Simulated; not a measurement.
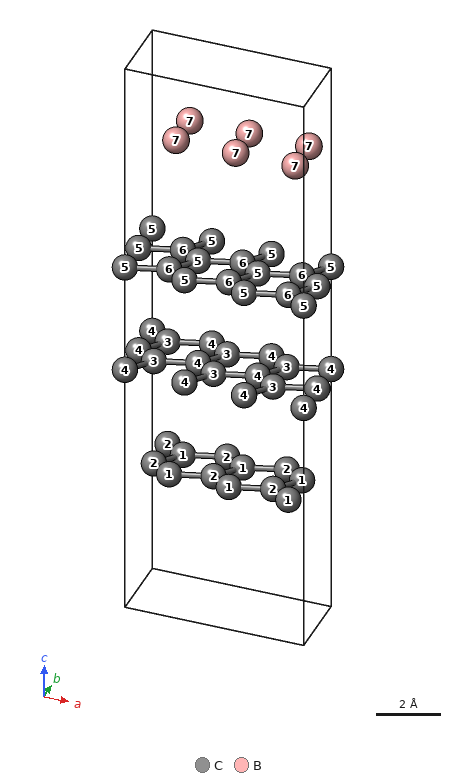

Figure 1. The structure (ball-and-stick view of the 3 × 2 repeat of the cell, with the vacuum cut short, seen slightly off an axis; atoms are numbered from 1 in the order of the input).

## Single-point calculation of BC6 (part 1 of 2)

BC6 (slab, 7 atoms in the cell), computed with DFT PBE+D3(BJ), scalar-relativistic, plane waves, PAW, spin-polarised.

The structure derives from an entry of the Crystallography Open Database. It belongs to a series of runs on one base structure; here: B lifted by +0.70 A from its best place. Figures and captions count atoms from 1; the log counts them from 0 in places.

### The input
```yaml
crystal:
  lattice:
    - [2.4650495083, 0.0, 0.0]
    - [-1.2325247541, 2.1347954957, 0.0]
    - [0.0, 0.0, 25.6987123411]
  atoms:
    - { symbol: C, position: [0.6666666667, 0.3333333334, 0.3307558716] }
    - { symbol: C, position: [0.3333333333, 0.6666666667, 0.330818521] }
    - { symbol: C, position: [0.3333333333, 0.6666666667, 0.4610562199] }
    - { symbol: C, position: [0.0, 0.0, 0.4611188691] }
    - { symbol: C, position: [0.0, 0.0, 0.5913565681] }
    - { symbol: C, position: [0.6666666667, 0.3333333334, 0.5914192174] }
    - { symbol: B, position: [0.6666666667, 0.8333333334, 0.7433619508], spin: 1.0 }
basis:
  ecutwfc: 420
kpoints:
  mp_grid: { grid: [12, 12, 1] }
hamiltonian:
  xc: pbe
  dispersion: d3bj
scf:
  occupations: { method: gaussian, width: 0.05 }
output:
  forces: true
  stress: true
  eigenvalues: true
  populations: true
  write_density: true
  write_potential: true
  elf: true
  volumetric_format: npy
magnetization:
  spin_polarized: true
efield:
  axis: 3
  dipole_correction: true
  ramp_width: 0.04
```

Command:
```bash
dft run input.yaml --threads 1 --pin off --max-ram 2560MiB --backend cpu --events-out ev --progress --plain --runs-dir out
```

### What the program printed
```
Engine: dft, x86_64-unknown-linux-gnu
Pseudopotentials: kind: paw
Pseudopotential: C, paw, valence charge 4, recommended cutoff 420 eV (normal), C.paw
Pseudopotential: B, paw, valence charge 3, recommended cutoff 420 eV (normal), B.paw
Functional definition: PBE
  parameter kappa = 0.804
  parameter beta = 0.06672455060314922
  exchange = pbe_x(kappa = kappa, mu = beta*pi^2/3)
  correlation = pbe_c(beta = beta)
Crystal: 7 atoms, lattice volume = 135.236 Å³
Basis set: ecut = 420 eV, 2551 PW (Γ), exchange–correlation on 36×36×360 points (8 copies of the dense FFT grid, shifted against one another)
Bands: 21, of which v1, the nominal top of the filled ones, is band 14 counted from 1 (13 counted from 0)
Symmetry: 2 space group operations
k-points: 43 of 144 (time reversal used)
Non-local potential: C, projectors of the file, l = 0: 2, l = 1: 2, l = 2: 1
Non-local potential: B, projectors of the file, l = 0: 2, l = 1: 2, l = 2: 1
PAW form: soft (Blöchl's): semilocal exchange-correlation on the pseudo side does not see the compensation charge
PAW one-centre angular grid: C, 110 points (default); XC on 64 Gauss nodes
PAW one-centre angular grid: B, 110 points (default); XC on 64 Gauss nodes
Starting moments: Σ|m| = 1 μB on 1 of 7 sites
Initial wavefunctions: pseudopotential atomic-orbital guess
Functional: x = pbe(κ = 0.804, μ = 0.2195149727645171), c = pbe(β = 0.06672455060314922)
SCF iter   1: F=—  HF=-1662.543325 eV  |F-HF|=—  |Δ(HF+E_count)|=         —  Δρ=4.49e-2 (↑4.49e-2 ↓4.22e-2)  dr2=2.74e1  dr2_m=9.08e-2  M=0.356 μB ∫|m|=0.368 μB  β_m=0.30  ethr=3.10e-3  p=-0.000 e·Å  D=-1.06e-7 V/Å  ΔV_dip=0.00 eV  dr2_dipole=1.08e1  V_vac-E_F(+/−)=6.85/6.85 eV  ⟨swp⟩=8.5  Hψ=10997  notcnv=0  defer=1
efield: sawtooth ramp at fractional position 0.0171 (placed from the atoms, in the widest stretch of the axis that holds none; the zero of the levels goes with the place), width 0.0400; the density the first Hamiltonian is built on has a dipole p = -0.000 e·Å; the dipole correction subtracts the counter field D = -1.06e-7 V/Å, which shifts the + side's vacuum level by +0.00 eV against the − side's; the planar-averaged density in the ramp window peaks in size at 3.0e-7 e/Å³
preconditioner: auto → LDOS  [metal: Δε(μ)=0.004 eV  Ē_g=14.992 eV  σ=0.050 eV  W_gap=0.05  n_scr=16 (ndim 8)  ℏωp=16.6 eV  f_vac=0.437  D(μ)=3.51/eV (n_scr^D=16)]
spin=Collinear: LDOS preconditioning applied to the charge; magnetization (m = ρ↑ − ρ↓) channel mixes plain (no charge-response kernel on spin).
SCF iter   2: F=—  HF=-1660.786557 eV  |F-HF|=—  |Δ(HF+E_count)|=    1.76e0  Δρ=3.08e-2 (↑3.08e-2 ↓2.89e-2)  dr2=1.32e1  dr2_m=4.48e-2  M=0.360 μB ∫|m|=0.376 μB  β_m=0.30  ethr=3.10e-3  p=-0.008 e·Å  D=-1.11e-2 V/Å  ΔV_dip=0.28 eV  dr2_dipole=4.88e0  V_vac-E_F(+/−)=6.19/5.91 eV  ⟨swp⟩=3.0  Hψ=4059  notcnv=0  defer=173  κ⁻¹=1.0e0(r=1)
SCF iter   3: F=—  HF=-1659.033033 eV  |F-HF|=—  |Δ(HF+E_count)|=    1.75e0  Δρ=9.74e-3 (↑9.74e-3 ↓7.42e-3)  dr2=1.18e0  dr2_m=1.98e-2  M=0.362 μB ∫|m|=0.367 μB  β_m=0.30  ethr=3.10e-3  p=-0.035 e·Å  D=-4.69e-2 V/Å  ΔV_dip=1.21 eV  dr2_dipole=5.23e-1  V_vac-E_F(+/−)=4.88/3.68 eV  ⟨swp⟩=3.7  Hψ=4329  notcnv=0  defer=191  κ⁻¹=7.6e-3(r=2)
SCF iter   4: F=—  HF=-1659.049582 eV  |F-HF|=—  |Δ(HF+E_count)|=   1.65e-2  Δρ=9.97e-3 (↑9.97e-3 ↓7.61e-3)  dr2=1.88e0  dr2_m=1.43e-2  M=0.323 μB ∫|m|=0.325 μB  β_m=0.30  ethr=3.10e-3  p=-0.044 e·Å  D=-5.85e-2 V/Å  ΔV_dip=1.50 eV  dr2_dipole=9.56e-1  V_vac-E_F(+/−)=4.96/3.46 eV  ⟨swp⟩=1.5  Hψ=2529  notcnv=0  defer=180  κ⁻¹=9.0e-4(r=3)
SCF iter   5: F=—  HF=-1659.070756 eV  |F-HF|=—  |Δ(HF+E_count)|=   2.12e-2  Δρ=8.77e-3 (↑8.77e-3 ↓6.92e-3)  dr2=8.67e-1  dr2_m=1.21e-2  M=0.252 μB ∫|m|=0.253 μB  β_m=0.30  ethr=3.10e-3  p=-0.034 e·Å  D=-4.53e-2 V/Å  ΔV_dip=1.16 eV  dr2_dipole=3.38e-1  V_vac-E_F(+/−)=4.71/3.55 eV  ⟨swp⟩=1.0  Hψ=1659  notcnv=0  defer=180  κ⁻¹=1.9e-4(r=4)
SCF iter   6: F=—  HF=-1659.085497 eV  |F-HF|=—  |Δ(HF+E_count)|=   1.47e-2  Δρ=8.35e-3 (↑8.35e-3 ↓6.49e-3)  dr2=8.26e-1  dr2_m=1.07e-2  M=0.196 μB ∫|m|=0.197 μB  β_m=0.30  ethr=3.10e-3  p=-0.033 e·Å  D=-4.37e-2 V/Å  ΔV_dip=1.12 eV  dr2_dipole=3.20e-1  V_vac-E_F(+/−)=4.64/3.52 eV  ⟨swp⟩=1.0  Hψ=1626  notcnv=0  defer=178  κ⁻¹=8.3e-5(r=5)
SCF iter   7: F=—  HF=-1659.074750 eV  |F-HF|=—  |Δ(HF+E_count)|=   1.07e-2  Δρ=6.49e-3 (↑6.49e-3 ↓4.84e-3)  dr2=7.33e-1  dr2_m=5.73e-3  M=0.194 μB ∫|m|=0.195 μB  β_m=0.30  ethr=3.06e-3  p=-0.016 e·Å  D=-2.21e-2 V/Å  ΔV_dip=0.57 eV  dr2_dipole=2.79e-1  V_vac-E_F(+/−)=4.24/3.67 eV  ⟨swp⟩=1.9  Hψ=2209  notcnv=0  defer=187  κ⁻¹=2.7e-5(r=6)
SCF iter   8: F=—  HF=-1659.065795 eV  |F-HF|=—  |Δ(HF+E_count)|=   8.95e-3  Δρ=5.47e-3 (↑5.47e-3 ↓4.11e-3)  dr2=4.91e-1  dr2_m=4.53e-3  M=0.162 μB ∫|m|=0.164 μB  β_m=0.30  ethr=2.72e-3  p=-0.003 e·Å  D=-3.60e-3 V/Å  ΔV_dip=0.09 eV  dr2_dipole=1.61e-1  V_vac-E_F(+/−)=4.01/3.92 eV  ⟨swp⟩=1.3  Hψ=2254  notcnv=0  defer=201  κ⁻¹=2.5e-5(r=7)
SCF iter   9: F=—  HF=-1659.069813 eV  |F-HF|=—  |Δ(HF+E_count)|=   4.02e-3  Δρ=4.88e-3 (↑4.88e-3 ↓3.78e-3)  dr2=2.87e-1  dr2_m=2.76e-3  M=0.153 μB ∫|m|=0.153 μB  β_m=0.73  ethr=1.82e-3  p=0.004 e·Å  D=5.47e-3 V/Å  ΔV_dip=-0.14 eV  dr2_dipole=3.59e-2  V_vac-E_F(+/−)=4.33/4.47 eV  ⟨swp⟩=2.1  Hψ=2207  notcnv=0  defer=193
Mixer restart at iter 9: flushing history
spin-set hold released at iteration 9 (site moments contracting): the magnetisation degrees of freedom join the quasi-Newton model from the next iteration; the mixer history was flushed
SCF iter  10: F=—  HF=-1659.085665 eV  |F-HF|=—  |Δ(HF+E_count)|=   1.59e-2  Δρ=3.49e-3 (↑3.49e-3 ↓2.70e-3)  dr2=1.37e-1  dr2_m=1.78e-3  M=0.092 μB ∫|m|=0.093 μB  β_m=0.61  ethr=1.06e-3  p=-0.009 e·Å  D=-1.23e-2 V/Å  ΔV_dip=0.32 eV  dr2_dipole=2.09e-2  V_vac-E_F(+/−)=4.70/4.39 eV  ⟨swp⟩=1.9  Hψ=2409  notcnv=0  defer=188
density mixer auto → msr1: a metal under ldos (density of states about μ 0.38 of a free-electron gas's, 16 screened modes)
SCF iter  11: F=—  HF=-1659.108284 eV  |F-HF|=—  |Δ(HF+E_count)|=   2.26e-2  Δρ=1.07e-3 (↑1.07e-3 ↓1.06e-3)  dr2=6.76e-3  dr2_m=1.48e-5  M=-0.004 μB ∫|m|=0.006 μB  β_m=0.54  ethr=5.09e-4  p=-0.033 e·Å  D=-4.45e-2 V/Å  ΔV_dip=1.14 eV  dr2_dipole=3.96e-4  V_vac-E_F(+/−)=5.45/4.31 eV  ⟨swp⟩=3.2  Hψ=2436  notcnv=0  defer=188
SCF iter  12: F=—  HF=-1659.107075 eV  |F-HF|=—  |Δ(HF+E_count)|=   1.21e-3  Δρ=4.56e-4 (↑4.54e-4 ↓4.56e-4)  dr2=8.71e-4  dr2_m=1.68e-5  M=-0.007 μB ∫|m|=0.008 μB  β_m=0.52  ethr=2.50e-5  p=-0.034 e·Å  D=-4.57e-2 V/Å  ΔV_dip=1.17 eV  dr2_dipole=1.59e-5  V_vac-E_F(+/−)=5.45/4.28 eV  ⟨swp⟩=2.2  Hψ=3683  notcnv=0  defer=189
SCF iter  13: F=—  HF=-1659.107019 eV  |F-HF|=—  |Δ(HF+E_count)|=   5.55e-5  Δρ=1.66e-4 (↑1.48e-4 ↓1.66e-4)  dr2=9.31e-5  dr2_m=8.44e-6  M=-0.005 μB ∫|m|=0.006 μB  β_m=0.59  ethr=3.23e-6  p=-0.034 e·Å  D=-4.60e-2 V/Å  ΔV_dip=1.18 eV  dr2_dipole=7.40e-6  V_vac-E_F(+/−)=5.47/4.28 eV  ⟨swp⟩=2.5  Hψ=2922  notcnv=0  defer=189
SCF iter  14: F=—  HF=-1659.107051 eV  |F-HF|=—  |Δ(HF+E_count)|=   3.14e-5  Δρ=1.03e-4 (↑1.03e-4 ↓9.87e-5)  dr2=5.28e-5  dr2_m=3.17e-6  M=-0.003 μB ∫|m|=0.004 μB  β_m=0.52  ethr=3.45e-7  p=-0.034 e·Å  D=-4.58e-2 V/Å  ΔV_dip=1.18 eV  dr2_dipole=1.28e-5  V_vac-E_F(+/−)=5.47/4.29 eV  ⟨swp⟩=2.0  Hψ=2716  notcnv=0  defer=189
SCF iter  15: F=—  HF=-1659.107058 eV  |F-HF|=—  |Δ(HF+E_count)|=   7.18e-6  Δρ=3.71e-5 (↑3.71e-5 ↓3.39e-5)  dr2=1.69e-5  dr2_m=7.57e-7  M=-0.001 μB ∫|m|=0.002 μB  β_m=0.72  ethr=1.95e-7  p=-0.034 e·Å  D=-4.59e-2 V/Å  ΔV_dip=1.18 eV  dr2_dipole=1.14e-5  V_vac-E_F(+/−)=5.47/4.29 eV  ⟨swp⟩=2.5  Hψ=2559  notcnv=0  defer=189
SCF iter  16: F=—  HF=-1659.107061 eV  |F-HF|=—  |Δ(HF+E_count)|=   2.90e-6  Δρ=1.75e-5 (↑1.75e-5 ↓1.66e-5)  dr2=3.25e-6  dr2_m=5.41e-8  M=-0.000 μB ∫|m|=0.001 μB  β_m=0.72  ethr=6.26e-8  p=-0.034 e·Å  D=-4.60e-2 V/Å  ΔV_dip=1.18 eV  dr2_dipole=1.70e-6  V_vac-E_F(+/−)=5.47/4.29 eV  ⟨swp⟩=1.2  Hψ=1641  notcnv=0  defer=189
SCF iter  17: F=—  HF=-1659.107061 eV  |F-HF|=—  |Δ(HF+E_count)|=   7.32e-7  Δρ=8.08e-6 (↑7.63e-6 ↓8.08e-6)  dr2=1.27e-6  dr2_m=1.40e-8  M=0.000 μB ∫|m|=0.000 μB  β_m=0.57  ethr=1.20e-8  p=-0.034 e·Å  D=-4.61e-2 V/Å  ΔV_dip=1.18 eV  dr2_dipole=8.15e-8  V_vac-E_F(+/−)=5.47/4.29 eV  ⟨swp⟩=2.4  Hψ=2638  notcnv=0  defer=189
SCF iter  18: F=—  HF=-1659.107061 eV  |F-HF|=—  |Δ(HF+E_count)|=  5.65e-10  Δρ=2.24e-6 (↑2.24e-6 ↓2.12e-6)  dr2=8.15e-8  dr2_m=2.02e-9  M=0.000 μB ∫|m|=0.000 μB  β_m=0.55  ethr=3.70e-10  p=-0.034 e·Å  D=-4.61e-2 V/Å  ΔV_dip=1.18 eV  dr2_dipole=2.30e-8  V_vac-E_F(+/−)=5.47/4.29 eV  ⟨swp⟩=22.7  Hψ=16599  notcnv=0
SCF iter  19: F=—  HF=-1659.107061 eV  |F-HF|=—  |Δ(HF+E_count)|=   1.78e-8  Δρ=1.74e-6 (↑1.04e-6 ↓1.74e-6)  dr2=9.55e-9  dr2_m=1.29e-9  M=-0.000 μB ∫|m|=0.000 μB  β_m=0.64  ethr=3.02e-10  p=-0.034 e·Å  D=-4.61e-2 V/Å  ΔV_dip=1.18 eV  dr2_dipole=3.89e-9  V_vac-E_F(+/−)=5.47/4.29 eV  ⟨swp⟩=11.8  Hψ=11370  notcnv=0
SCF iter  20: F=—  HF=-1659.107061 eV  |F-HF|=—  |Δ(HF+E_count)|=   5.33e-9  Δρ=9.08e-7 (↑7.24e-7 ↓9.08e-7)  dr2=3.52e-9  dr2_m=6.02e-10  M=-0.000 μB ∫|m|=0.000 μB  β_m=0.70  ethr=3.54e-11  p=-0.034 e·Å  D=-4.61e-2 V/Å  ΔV_dip=1.18 eV  dr2_dipole=1.20e-9  V_vac-E_F(+/−)=5.47/4.29 eV  ⟨swp⟩=8.7  Hψ=9880  notcnv=0
SCF iter  21: F=—  HF=-1659.107061 eV  |F-HF|=—  |Δ(HF+E_count)|=   3.74e-9  Δρ=5.89e-7 (↑3.35e-7 ↓5.89e-7)  dr2=1.73e-9  dr2_m=1.73e-10  M=-0.000 μB ∫|m|=0.000 μB  β_m=0.60  ethr=1.30e-11  p=-0.034 e·Å  D=-4.61e-2 V/Å  ΔV_dip=1.18 eV  dr2_dipole=3.58e-10  V_vac-E_F(+/−)=5.47/4.29 eV  ⟨swp⟩=8.7  Hψ=9836  notcnv=0
SCF iter  22: F=—  HF=-1659.107061 eV  |F-HF|=—  |Δ(HF+E_count)|=  2.03e-10  Δρ=2.15e-7 (↑1.55e-7 ↓2.15e-7)  dr2=4.54e-11  dr2_m=3.21e-11  M=0.000 μB ∫|m|=0.000 μB  β_m=0.69  ethr=6.42e-12  p=-0.034 e·Å  D=-4.61e-2 V/Å  ΔV_dip=1.18 eV  dr2_dipole=3.23e-12  V_vac-E_F(+/−)=5.47/4.29 eV  ⟨swp⟩=7.7  Hψ=9352  notcnv=0
SCF iter  23: F=-1659.107061 eV  HF=-1659.107061 eV  |F-HF|=2.55e-11  |Δ(HF+E_count)|=  3.32e-10  Δρ=1.55e-7 (↑1.55e-7 ↓7.33e-8)  dr2=2.90e-11  dr2_m=1.22e-11  M=0.000 μB ∫|m|=0.000 μB  ethr=1.00e-12  p=-0.034 e·Å  D=-4.61e-2 V/Å  ΔV_dip=1.18 eV  dr2_dipole=4.00e-13  V_vac-E_F(+/−)=5.47/4.29 eV  ⟨swp⟩=6.7  Hψ=8447  notcnv=0
SCF 1 converged in 23 iterations: F = -1659.107061 eV  dr2 = 2.90e-11
  greatest PAW one-centre occupation: 0.673 electrons in one spin orbital (limit 2), on the C atom at site 5 (counted from 0), in its partial waves of l = 0
```

Run time: the PBE+D3(BJ) single point behind this (7 atoms in its input) took 75 s of wall time on one thread of AMD EPYC 7R43 (Zen 3), with a peak memory of 0.5 GiB. The host was shared, and the program was a development build.
